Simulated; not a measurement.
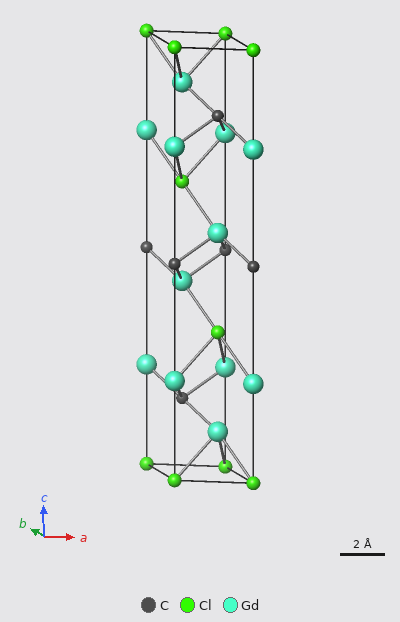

Fig. 1: The structure (ball-and-stick view of the cell 3 times as large as that of the calculation, set on its symmetry axes, seen slightly off an axis). An atom can appear more than once, as a periodic image.

# Single-point calculation, with input and output: Gd₂CCl (part 1 of 2)

- system: Gd₂CCl (R-3m, 4 atoms in the cell)
- method: DFT LDA+U, scalar-relativistic, plane waves, PAW, Ueff = 7 eV on Gd f, no spin polarisation

The structure derives from a Materials Project entry. It belongs to a series of runs on one base structure; here: no spin polarisation. Figures and captions count atoms from 1; the log counts them from 0 in places.

What the program printed
```
basis.fft_grid_basis auto: the FFT boxes are laid along the combinations [[1, 0, -1], [0, 1, -1], [0, 0, 1]] of the cell's own vectors, 3.697, 3.697 and 7.182 Å long. The dense box has 25×25×50 points. Along the cell's own vectors, as sized, it would have 50×50×50, 4.00 times as many. Of the 12 symmetry operations that the crystal satisfies within crystal.symmetry.tolerance (time reversal apart; of a slab, those that keep its plane) the dense box along the cell's own vectors carries 12, and the one as laid loses 8 of those. basis.fft_grid_basis: typed keeps the cell's own vectors: state it where this run's energies or levels are differenced outside the engine with another run's, or held beside a run that keeps those vectors.
C: projections on atomic orbitals take those of the free atom [He] 2s2 2p2, of charge +0.00 (hamiltonian.pseudopotentials.projection_atoms); the dataset's partial waves leave at most 3.7e-9 of an orbital's norm unspanned inside its sphere
Cl: projections on atomic orbitals take those of the free atom [Ne] 3s2 3p5, of charge +0.00 (hamiltonian.pseudopotentials.projection_atoms); the dataset's partial waves leave at most 2.1e-7 of an orbital's norm unspanned inside its sphere
Gd: projections on atomic orbitals take those of the free atom [Kr 4d10] 4f7 5s2 5p6 5d1 6s2, of charge +0.00 (hamiltonian.pseudopotentials.projection_atoms); the dataset's partial waves leave at most 2.5e-4 of an orbital's norm unspanned inside its sphere
band count auto-derived: 36, from the close of a first SCF at 29 (N_el = 47.0; filled up to band 24; 29 by the electrons, moments and atoms)
Engine: dft, x86_64-unknown-linux-gnu
Pseudopotentials: kind: paw
Pseudopotential: C, paw, valence charge 4, recommended cutoff 420 eV (normal), C.paw
Pseudopotential: Cl, paw, valence charge 7, recommended cutoff 420 eV (normal), Cl.paw
Pseudopotential: Gd, paw, valence charge 18, recommended cutoff 420 eV (normal), Gd.paw
Functional definition: SPW92
  exchange = slater_x
  correlation = pw_c
Crystal: 4 atoms, lattice volume = 81.176 Å³
Basis set: ecut = 420 eV, 1571 PW (Γ), FFT grids on a1−a3, a2−a3, a3
Bands: 29, of which v1, the nominal top of the filled ones, is band 24 counted from 1 (23 counted from 0)
Symmetry: 12 space group operations
Space group: R-3m (ITA 166), of the structure as read, at distance tolerance 4.3e-5 Å
k-points: 116 of 1000
Non-local potential: C, projectors of the file, l = 0: 2, l = 1: 2, l = 2: 1
Non-local potential: Cl, projectors of the file, l = 0: 2, l = 1: 2, l = 2: 2
Non-local potential: Gd, projectors of the file, l = 0: 3, l = 1: 2, l = 2: 2, l = 3: 3
PAW form: soft (Blöchl's): semilocal exchange-correlation on the pseudo side does not see the compensation charge
PAW frozen core: C, regenerated for the run's functional, and the local potential with it (the file was generated under x = pbe(κ = 0.804, μ = 0.2195149727645171), c = pbe(β = 0.06672455060314922))
PAW frozen core: Cl, regenerated for the run's functional, and the local potential with it (the file was generated under x = pbe(κ = 0.804, μ = 0.2195149727645171), c = pbe(β = 0.06672455060314922))
PAW frozen core: Gd, regenerated for the run's functional, and the local potential with it (the file was generated under x = pbe(κ = 0.804, μ = 0.2195149727645171), c = pbe(β = 0.06672455060314922))
PAW one-centre angular grid: C, 110 points (default); XC on 64 Gauss nodes
PAW one-centre angular grid: Cl, 110 points (default); XC on 64 Gauss nodes
PAW one-centre angular grid: Gd, 590 points (default); XC on 64 Gauss nodes
Initial density: superposition of atomic densities (chi_scale 0.1, normalization cell, long waves of neutral atoms under a Hubbard term (reshape's long-wave potential 0.24 eV rms, cloud 2.98 Å wide))
Initial wavefunctions: pseudopotential atomic-orbital guess
Functional: x = slater, c = lda
SCF iter   1: F=—  HF=-19533.129491 eV  |F-HF|=—  |Δ(HF+E_count)|=         —  Δρ=4.92e-1  dr2=4.28e2  ethr=3.10e-3  ⟨swp⟩=5.9  Hψ=13268  notcnv=0
preconditioner: auto → Kerker (q_TF=auto, 2.491 Å⁻¹)  [metal: Δε(μ)=0.001 eV  Ē_g=7.251 eV  σ=0.050 eV  W_gap=0.01  n_scr=28 (ndim 8)  ℏωp=27.0 eV  f_vac=0.000  D(μ)=67.65/eV (n_scr^D=2516)]
SCF iter   2: F=—  HF=-19656.394096 eV  |F-HF|=—  |Δ(HF+E_count)|=    1.23e2  Δρ=1.18e0  dr2=9.98e2  ethr=3.10e-3  ⟨swp⟩=16.8  Hψ=39019  notcnv=0  defer=130  recentre
SCF iter   3: F=—  HF=-19511.981760 eV  |F-HF|=—  |Δ(HF+E_count)|=    1.44e2  Δρ=1.52e-1  dr2=2.74e1  ethr=3.10e-3  ⟨swp⟩=16.7  Hψ=37377  notcnv=4  defer=309
SCF iter   4: F=—  HF=-19513.747508 eV  |F-HF|=—  |Δ(HF+E_count)|=    1.77e0  Δρ=8.26e-2  dr2=9.65e0  ethr=3.10e-3  ⟨swp⟩=8.1  Hψ=15535  notcnv=2  defer=42
SCF iter   5: F=—  HF=-19522.126370 eV  |F-HF|=—  |Δ(HF+E_count)|=    8.38e0  Δρ=8.21e-2  dr2=8.36e0  ethr=3.10e-3  ⟨swp⟩=7.8  Hψ=11167  notcnv=0  defer=98
SCF iter   6: F=—  HF=-19524.698807 eV  |F-HF|=—  |Δ(HF+E_count)|=    2.57e0  Δρ=6.16e-2  dr2=5.26e0  ethr=3.10e-3  ⟨swp⟩=10.9  Hψ=15297  notcnv=0  defer=272
SCF iter   7: F=—  HF=-19523.985252 eV  |F-HF|=—  |Δ(HF+E_count)|=   7.14e-1  Δρ=6.15e-2  dr2=4.11e0  ethr=3.10e-3  ⟨swp⟩=12.6  Hψ=16731  notcnv=0  defer=238
SCF iter   8: F=—  HF=-19523.928804 eV  |F-HF|=—  |Δ(HF+E_count)|=   5.64e-2  Δρ=4.69e-2  dr2=2.57e0  ethr=3.10e-3  ⟨swp⟩=5.5  Hψ=6653  notcnv=0  defer=150
SCF iter   9: F=—  HF=-19523.786127 eV  |F-HF|=—  |Δ(HF+E_count)|=   1.43e-1  Δρ=2.98e-2  dr2=1.37e0  ethr=3.10e-3  ⟨swp⟩=6.3  Hψ=5435  notcnv=0  defer=160
SCF iter  10: F=—  HF=-19523.656904 eV  |F-HF|=—  |Δ(HF+E_count)|=   1.29e-1  Δρ=1.38e-2  dr2=4.87e-1  ethr=2.91e-3  ⟨swp⟩=6.4  Hψ=6236  notcnv=0  defer=151
SCF iter  11: F=—  HF=-19523.846897 eV  |F-HF|=—  |Δ(HF+E_count)|=   1.90e-1  Δρ=3.75e-2  dr2=1.26e0  ethr=1.04e-3  ⟨swp⟩=7.3  Hψ=8020  notcnv=0  defer=155  recentre
SCF iter  12: F=—  HF=-19523.938449 eV  |F-HF|=—  |Δ(HF+E_count)|=   9.16e-2  Δρ=3.82e-2  dr2=1.45e0  ethr=1.04e-3  ⟨swp⟩=4.5  Hψ=5254  notcnv=0  defer=129
SCF iter  13: F=—  HF=-19524.008935 eV  |F-HF|=—  |Δ(HF+E_count)|=   7.05e-2  Δρ=4.23e-2  dr2=1.65e0  ethr=1.04e-3  ⟨swp⟩=5.2  Hψ=5081  notcnv=0  defer=128
SCF iter  14: F=—  HF=-19523.940521 eV  |F-HF|=—  |Δ(HF+E_count)|=   6.84e-2  Δρ=4.97e-2  dr2=2.22e0  ethr=1.04e-3  ⟨swp⟩=6.5  Hψ=7247  notcnv=0  defer=144
SCF iter  15: F=—  HF=-19523.779643 eV  |F-HF|=—  |Δ(HF+E_count)|=   1.61e-1  Δρ=1.12e-2  dr2=6.79e-2  ethr=1.04e-3  ⟨swp⟩=9.0  Hψ=10194  notcnv=0  defer=181
SCF iter  16: F=—  HF=-19523.791707 eV  |F-HF|=—  |Δ(HF+E_count)|=   1.21e-2  Δρ=5.96e-3  dr2=3.21e-2  ethr=1.45e-4  ⟨swp⟩=7.8  Hψ=10415  notcnv=0  defer=192
SCF iter  17: F=—  HF=-19523.812072 eV  |F-HF|=—  |Δ(HF+E_count)|=   2.04e-2  Δρ=2.59e-2  dr2=5.69e-1  ethr=6.84e-5  ⟨swp⟩=7.5  Hψ=9311  notcnv=0  defer=229  recentre
SCF iter  18: F=—  HF=-19523.816769 eV  |F-HF|=—  |Δ(HF+E_count)|=   4.70e-3  Δρ=4.13e-3  dr2=1.72e-2  ethr=6.84e-5  ⟨swp⟩=8.6  Hψ=11493  notcnv=0  defer=197
SCF iter  19: F=—  HF=-19523.853560 eV  |F-HF|=—  |Δ(HF+E_count)|=   3.68e-2  Δρ=5.25e-3  dr2=1.80e-2  ethr=3.66e-5  ⟨swp⟩=7.1  Hψ=11957  notcnv=0  defer=151
SCF iter  20: F=—  HF=-19523.893330 eV  |F-HF|=—  |Δ(HF+E_count)|=   3.98e-2  Δρ=1.17e-2  dr2=1.19e-1  ethr=3.66e-5  ⟨swp⟩=7.9  Hψ=11784  notcnv=0  defer=157  recentre
SCF iter  21: F=—  HF=-19523.904740 eV  |F-HF|=—  |Δ(HF+E_count)|=   1.14e-2  Δρ=5.32e-3  dr2=2.68e-2  ethr=3.66e-5  ⟨swp⟩=6.5  Hψ=8835  notcnv=0  defer=147
SCF iter  22: F=—  HF=-19523.953931 eV  |F-HF|=—  |Δ(HF+E_count)|=   4.92e-2  Δρ=4.75e-3  dr2=1.74e-2  ethr=3.66e-5  ⟨swp⟩=6.3  Hψ=10521  notcnv=0  defer=125
SCF iter  23: F=—  HF=-19523.982950 eV  |F-HF|=—  |Δ(HF+E_count)|=   2.90e-2  Δρ=1.03e-2  dr2=9.14e-2  ethr=3.66e-5  ⟨swp⟩=5.2  Hψ=8305  notcnv=0  defer=124  recentre
SCF iter  24: F=—  HF=-19523.978870 eV  |F-HF|=—  |Δ(HF+E_count)|=   4.08e-3  Δρ=4.05e-3  dr2=1.41e-2  ethr=3.66e-5  ⟨swp⟩=6.6  Hψ=7717  notcnv=0  defer=165
SCF iter  25: F=—  HF=-19524.024921 eV  |F-HF|=—  |Δ(HF+E_count)|=   4.61e-2  Δρ=3.33e-3  dr2=9.45e-3  ethr=3.00e-5  ⟨swp⟩=5.4  Hψ=9862  notcnv=0  defer=121
SCF iter  26: F=—  HF=-19523.996093 eV  |F-HF|=—  |Δ(HF+E_count)|=   2.88e-2  Δρ=2.87e-3  dr2=5.51e-3  ethr=2.01e-5  ⟨swp⟩=5.4  Hψ=9015  notcnv=0  defer=120
SCF iter  27: F=—  HF=-19524.070126 eV  |F-HF|=—  |Δ(HF+E_count)|=   7.40e-2  Δρ=1.69e-3  dr2=1.40e-3  ethr=1.17e-5  ⟨swp⟩=6.2  Hψ=11271  notcnv=0  defer=118
SCF iter  28: F=—  HF=-19524.008692 eV  |F-HF|=—  |Δ(HF+E_count)|=   6.14e-2  Δρ=3.33e-3  dr2=6.82e-3  ethr=2.97e-6  ⟨swp⟩=6.7  Hψ=11687  notcnv=0  defer=118
SCF iter  29: F=—  HF=-19524.022459 eV  |F-HF|=—  |Δ(HF+E_count)|=   1.38e-2  Δρ=2.68e-3  dr2=4.18e-3  ethr=2.97e-6  ⟨swp⟩=5.0  Hψ=6856  notcnv=0  defer=117
SCF iter  30: F=—  HF=-19523.964807 eV  |F-HF|=—  |Δ(HF+E_count)|=   5.77e-2  Δρ=1.36e-3  dr2=3.99e-4  ethr=2.97e-6  ⟨swp⟩=7.0  Hψ=13242  notcnv=0  defer=120
SCF iter  31: F=—  HF=-19523.897199 eV  |F-HF|=—  |Δ(HF+E_count)|=   6.76e-2  Δρ=1.74e-3  dr2=7.15e-4  ethr=8.49e-7  ⟨swp⟩=7.9  Hψ=15169  notcnv=0  defer=132
SCF iter  32: F=—  HF=-19524.047342 eV  |F-HF|=—  |Δ(HF+E_count)|=   1.50e-1  Δρ=3.11e-3  dr2=1.77e-3  ethr=8.49e-7  ⟨swp⟩=10.2  Hψ=19830  notcnv=0  defer=132  recentre
SCF iter  33: F=—  HF=-19524.058702 eV  |F-HF|=—  |Δ(HF+E_count)|=   1.14e-2  Δρ=4.79e-3  dr2=9.52e-3  ethr=8.49e-7  ⟨swp⟩=6.1  Hψ=11171  notcnv=0  defer=121
SCF iter  34: F=—  HF=-19524.139768 eV  |F-HF|=—  |Δ(HF+E_count)|=   8.11e-2  Δρ=5.73e-3  dr2=1.03e-2  ethr=8.49e-7  ⟨swp⟩=9.4  Hψ=17903  notcnv=0  defer=140
SCF iter  35: F=—  HF=-19523.211102 eV  |F-HF|=—  |Δ(HF+E_count)|=   9.29e-1  Δρ=2.20e-2  dr2=1.14e-1  ethr=8.49e-7  ⟨swp⟩=10.7  Hψ=20334  notcnv=0  defer=149  recentre
SCF iter  36: F=—  HF=-19524.222322 eV  |F-HF|=—  |Δ(HF+E_count)|=    1.01e0  Δρ=5.93e-3  dr2=1.00e-2  ethr=8.49e-7  ⟨swp⟩=10.6  Hψ=21076  notcnv=0  defer=156
SCF iter  37: F=—  HF=-19524.036386 eV  |F-HF|=—  |Δ(HF+E_count)|=   1.86e-1  Δρ=1.59e-3  dr2=6.61e-4  ethr=8.49e-7  ⟨swp⟩=10.6  Hψ=20749  notcnv=0  defer=161
SCF iter  38: F=—  HF=-19524.159508 eV  |F-HF|=—  |Δ(HF+E_count)|=   1.23e-1  Δρ=3.62e-3  dr2=2.48e-3  ethr=8.49e-7  ⟨swp⟩=9.5  Hψ=18714  notcnv=0  defer=134  recentre
SCF iter  39: F=—  HF=-19523.828592 eV  |F-HF|=—  |Δ(HF+E_count)|=   3.31e-1  Δρ=4.00e-3  dr2=3.41e-3  ethr=8.49e-7  ⟨swp⟩=9.9  Hψ=20077  notcnv=0  defer=161
SCF iter  40: F=—  HF=-19523.949850 eV  |F-HF|=—  |Δ(HF+E_count)|=   1.21e-1  Δρ=1.80e-3  dr2=7.34e-4  ethr=8.49e-7  ⟨swp⟩=9.3  Hψ=17105  notcnv=0  defer=154
SCF iter  41: F=—  HF=-19524.169793 eV  |F-HF|=—  |Δ(HF+E_count)|=   2.20e-1  Δρ=2.77e-3  dr2=1.45e-3  ethr=8.49e-7  ⟨swp⟩=10.1  Hψ=20382  notcnv=0  defer=134
SCF iter  42: F=—  HF=-19524.241070 eV  |F-HF|=—  |Δ(HF+E_count)|=   7.13e-2  Δρ=8.64e-3  dr2=1.50e-2  ethr=8.49e-7  ⟨swp⟩=10.5  Hψ=19764  notcnv=0  defer=137  recentre
SCF iter  43: F=—  HF=-19524.265487 eV  |F-HF|=—  |Δ(HF+E_count)|=   2.44e-2  Δρ=6.96e-3  dr2=9.74e-3  ethr=8.49e-7  ⟨swp⟩=6.7  Hψ=12738  notcnv=0  defer=120
SCF iter  44: F=—  HF=-19524.203036 eV  |F-HF|=—  |Δ(HF+E_count)|=   6.25e-2  Δρ=3.73e-3  dr2=4.06e-3  ethr=8.49e-7  ⟨swp⟩=9.9  Hψ=18371  notcnv=0  defer=145
SCF iter  45: F=—  HF=-19524.256746 eV  |F-HF|=—  |Δ(HF+E_count)|=   5.37e-2  Δρ=5.61e-3  dr2=5.99e-3  ethr=8.49e-7  ⟨swp⟩=8.8  Hψ=16507  notcnv=0  defer=134  recentre
SCF iter  46: F=—  HF=-19524.257954 eV  |F-HF|=—  |Δ(HF+E_count)|=   1.21e-3  Δρ=5.43e-3  dr2=5.63e-3  ethr=8.49e-7  ⟨swp⟩=3.4  Hψ=5812  notcnv=0  defer=116
SCF iter  47: F=—  HF=-19524.285843 eV  |F-HF|=—  |Δ(HF+E_count)|=   2.79e-2  Δρ=6.29e-3  dr2=8.07e-3  ethr=8.49e-7  ⟨swp⟩=6.9  Hψ=12618  notcnv=0  defer=122
SCF iter  48: F=—  HF=-19524.280177 eV  |F-HF|=—  |Δ(HF+E_count)|=   5.67e-3  Δρ=3.81e-3  dr2=3.84e-3  ethr=8.49e-7  ⟨swp⟩=7.9  Hψ=14205  notcnv=0  defer=132
SCF iter  49: F=—  HF=-19524.122346 eV  |F-HF|=—  |Δ(HF+E_count)|=   1.58e-1  Δρ=4.04e-3  dr2=7.98e-3  ethr=8.49e-7  ⟨swp⟩=9.9  Hψ=19111  notcnv=0  defer=149
SCF iter  50: F=—  HF=-19524.136719 eV  |F-HF|=—  |Δ(HF+E_count)|=   1.44e-2  Δρ=6.42e-3  dr2=3.62e-2  ethr=8.49e-7  ⟨swp⟩=6.0  Hψ=11811  notcnv=0  defer=129  recentre
SCF iter  51: F=—  HF=-19524.153163 eV  |F-HF|=—  |Δ(HF+E_count)|=   1.64e-2  Δρ=4.55e-3  dr2=1.67e-2  ethr=8.49e-7  ⟨swp⟩=6.4  Hψ=10587  notcnv=0  defer=118
SCF iter  52: F=—  HF=-19524.154858 eV  |F-HF|=—  |Δ(HF+E_count)|=   1.69e-3  Δρ=4.56e-3  dr2=1.58e-2  ethr=8.49e-7  ⟨swp⟩=4.5  Hψ=8930  notcnv=0  defer=116
SCF iter  53: F=—  HF=-19524.130004 eV  |F-HF|=—  |Δ(HF+E_count)|=   2.49e-2  Δρ=2.94e-3  dr2=1.63e-3  ethr=8.49e-7  ⟨swp⟩=5.7  Hψ=10555  notcnv=0  defer=116
SCF iter  54: F=—  HF=-19524.130233 eV  |F-HF|=—  |Δ(HF+E_count)|=   2.29e-4  Δρ=2.17e-3  dr2=1.59e-3  ethr=8.49e-7  ⟨swp⟩=5.0  Hψ=10667  notcnv=0  defer=116
SCF iter  55: F=—  HF=-19524.184170 eV  |F-HF|=—  |Δ(HF+E_count)|=   5.39e-2  Δρ=2.46e-3  dr2=1.48e-3  ethr=8.49e-7  ⟨swp⟩=6.9  Hψ=14041  notcnv=0  defer=117
SCF iter  56: F=—  HF=-19524.207207 eV  |F-HF|=—  |Δ(HF+E_count)|=   2.30e-2  Δρ=4.42e-3  dr2=8.84e-3  ethr=8.49e-7  ⟨swp⟩=8.3  Hψ=15023  notcnv=0  defer=144
SCF iter  57: F=—  HF=-19524.140561 eV  |F-HF|=—  |Δ(HF+E_count)|=   6.66e-2  Δρ=2.02e-3  dr2=1.61e-3  ethr=8.49e-7  ⟨swp⟩=7.8  Hψ=16575  notcnv=0  defer=124
SCF iter  58: F=—  HF=-19524.199299 eV  |F-HF|=—  |Δ(HF+E_count)|=   5.87e-2  Δρ=2.78e-3  dr2=4.97e-3  ethr=8.49e-7  ⟨swp⟩=7.1  Hψ=12030  notcnv=0  defer=117
SCF iter  59: F=—  HF=-19524.261053 eV  |F-HF|=—  |Δ(HF+E_count)|=   6.18e-2  Δρ=4.25e-3  dr2=1.40e-2  ethr=8.49e-7  ⟨swp⟩=8.2  Hψ=15288  notcnv=0  defer=126
SCF iter  60: F=—  HF=-19524.323464 eV  |F-HF|=—  |Δ(HF+E_count)|=   6.24e-2  Δρ=3.69e-3  dr2=9.32e-3  ethr=8.49e-7  ⟨swp⟩=7.3  Hψ=12498  notcnv=0  defer=117
SCF iter  61: F=—  HF=-19524.352847 eV  |F-HF|=—  |Δ(HF+E_count)|=   2.94e-2  Δρ=2.13e-3  dr2=1.40e-3  ethr=8.49e-7  ⟨swp⟩=6.2  Hψ=12454  notcnv=0  defer=117
SCF iter  62: F=—  HF=-19524.237284 eV  |F-HF|=—  |Δ(HF+E_count)|=   1.16e-1  Δρ=7.96e-3  dr2=5.14e-2  ethr=8.49e-7  ⟨swp⟩=8.5  Hψ=17579  notcnv=0  defer=128  recentre
SCF iter  63: F=—  HF=-19524.286433 eV  |F-HF|=—  |Δ(HF+E_count)|=   4.91e-2  Δρ=3.21e-3  dr2=7.52e-3  ethr=8.49e-7  ⟨swp⟩=7.2  Hψ=13308  notcnv=0  defer=118
SCF iter  64: F=—  HF=-19524.133099 eV  |F-HF|=—  |Δ(HF+E_count)|=   1.53e-1  Δρ=2.93e-3  dr2=6.20e-3  ethr=8.49e-7  ⟨swp⟩=8.3  Hψ=17955  notcnv=0  defer=120
SCF iter  65: F=—  HF=-19524.349250 eV  |F-HF|=—  |Δ(HF+E_count)|=   2.16e-1  Δρ=1.09e-2  dr2=1.02e-1  ethr=8.49e-7  ⟨swp⟩=10.1  Hψ=20020  notcnv=0  defer=134  recentre
SCF iter  66: F=—  HF=-19524.352205 eV  |F-HF|=—  |Δ(HF+E_count)|=   2.95e-3  Δρ=1.03e-2  dr2=6.40e-2  ethr=8.49e-7  ⟨swp⟩=8.0  Hψ=15466  notcnv=0  defer=134
SCF iter  67: F=—  HF=-19524.556369 eV  |F-HF|=—  |Δ(HF+E_count)|=   2.04e-1  Δρ=2.33e-2  dr2=4.60e-1  ethr=8.49e-7  ⟨swp⟩=9.1  Hψ=17696  notcnv=0  defer=119  recentre
SCF iter  68: F=—  HF=-19524.390259 eV  |F-HF|=—  |Δ(HF+E_count)|=   1.66e-1  Δρ=1.44e-2  dr2=1.89e-1  ethr=8.49e-7  ⟨swp⟩=9.8  Hψ=19090  notcnv=0  defer=142
SCF iter  69: F=—  HF=-19524.351705 eV  |F-HF|=—  |Δ(HF+E_count)|=   3.86e-2  Δρ=1.70e-2  dr2=2.45e-1  ethr=8.49e-7  ⟨swp⟩=7.2  Hψ=13821  notcnv=0  defer=127
SCF iter  70: F=—  HF=-19524.504312 eV  |F-HF|=—  |Δ(HF+E_count)|=   1.53e-1  Δρ=3.06e-2  dr2=7.95e-1  ethr=8.49e-7  ⟨swp⟩=8.8  Hψ=16844  notcnv=0  defer=127  recentre
SCF iter  71: F=—  HF=-19524.396630 eV  |F-HF|=—  |Δ(HF+E_count)|=   1.08e-1  Δρ=4.60e-3  dr2=1.02e-2  ethr=8.49e-7  ⟨swp⟩=7.3  Hψ=14892  notcnv=0  defer=118
SCF iter  72: F=—  HF=-19524.557415 eV  |F-HF|=—  |Δ(HF+E_count)|=   1.61e-1  Δρ=5.85e-3  dr2=2.74e-2  ethr=8.49e-7  ⟨swp⟩=9.0  Hψ=17573  notcnv=0  defer=138
SCF iter  73: F=—  HF=-19524.706037 eV  |F-HF|=—  |Δ(HF+E_count)|=   1.49e-1  Δρ=1.01e-2  dr2=8.50e-2  ethr=8.49e-7  ⟨swp⟩=9.4  Hψ=17762  notcnv=0  defer=136
SCF iter  74: F=—  HF=-19524.867803 eV  |F-HF|=—  |Δ(HF+E_count)|=   1.62e-1  Δρ=7.18e-3  dr2=3.76e-2  ethr=8.49e-7  ⟨swp⟩=8.6  Hψ=17807  notcnv=0  defer=125
SCF iter  75: F=—  HF=-19524.692906 eV  |F-HF|=—  |Δ(HF+E_count)|=   1.75e-1  Δρ=5.82e-3  dr2=2.44e-2  ethr=8.49e-7  ⟨swp⟩=8.3  Hψ=16428  notcnv=0  defer=124
SCF iter  76: F=—  HF=-19525.011167 eV  |F-HF|=—  |Δ(HF+E_count)|=   3.18e-1  Δρ=3.49e-3  dr2=8.01e-3  ethr=8.49e-7  ⟨swp⟩=9.4  Hψ=18740  notcnv=0  defer=130
SCF iter  77: F=—  HF=-19524.790435 eV  |F-HF|=—  |Δ(HF+E_count)|=   2.21e-1  Δρ=1.05e-2  dr2=7.79e-2  ethr=8.49e-7  ⟨swp⟩=9.1  Hψ=17948  notcnv=0  defer=134  recentre
SCF iter  78: F=—  HF=-19524.853723 eV  |F-HF|=—  |Δ(HF+E_count)|=   6.33e-2  Δρ=6.58e-3  dr2=3.07e-2  ethr=8.49e-7  ⟨swp⟩=7.7  Hψ=14697  notcnv=0  defer=131
SCF iter  79: F=—  HF=-19524.516542 eV  |F-HF|=—  |Δ(HF+E_count)|=   3.37e-1  Δρ=1.92e-2  dr2=3.41e-1  ethr=8.49e-7  ⟨swp⟩=10.6  Hψ=20873  notcnv=0  defer=138  recentre
SCF iter  80: F=—  HF=-19524.715191 eV  |F-HF|=—  |Δ(HF+E_count)|=   1.99e-1  Δρ=1.08e-2  dr2=1.07e-1  ethr=8.49e-7  ⟨swp⟩=9.2  Hψ=18566  notcnv=0  defer=130
SCF iter  81: F=—  HF=-19524.973463 eV  |F-HF|=—  |Δ(HF+E_count)|=   2.58e-1  Δρ=1.30e-2  dr2=1.44e-1  ethr=8.49e-7  ⟨swp⟩=8.7  Hψ=17646  notcnv=0  defer=121
SCF iter  82: F=—  HF=-19525.376152 eV  |F-HF|=—  |Δ(HF+E_count)|=   4.03e-1  Δρ=1.38e-2  dr2=1.26e-1  ethr=8.49e-7  ⟨swp⟩=10.4  Hψ=20827  notcnv=0  defer=132
SCF iter  83: F=—  HF=-19525.305266 eV  |F-HF|=—  |Δ(HF+E_count)|=   7.09e-2  Δρ=2.76e-3  dr2=5.20e-3  ethr=8.49e-7  ⟨swp⟩=8.2  Hψ=16819  notcnv=0  defer=122
SCF iter  84: F=—  HF=-19525.417344 eV  |F-HF|=—  |Δ(HF+E_count)|=   1.12e-1  Δρ=1.01e-2  dr2=8.37e-2  ethr=8.49e-7  ⟨swp⟩=8.4  Hψ=16647  notcnv=0  defer=121  recentre
SCF iter  85: F=—  HF=-19525.410683 eV  |F-HF|=—  |Δ(HF+E_count)|=   6.66e-3  Δρ=2.73e-3  dr2=3.88e-3  ethr=8.49e-7  ⟨swp⟩=6.1  Hψ=13443  notcnv=0  defer=125
```

Time and hardware: a run of the LDA+U single point behind this (4 atoms in its input) took 1.9 min on 4 threads of Intel Xeon Platinum 8259CL (Skylake/Cascade Lake), with a peak memory of 1.1 GiB. The command was `dft run input.yaml --threads 4 --pin off --max-ram 9216MiB --backend cpu --events-out ev --progress --plain --runs-dir out`. The host was shared with other jobs. The program was a development build.
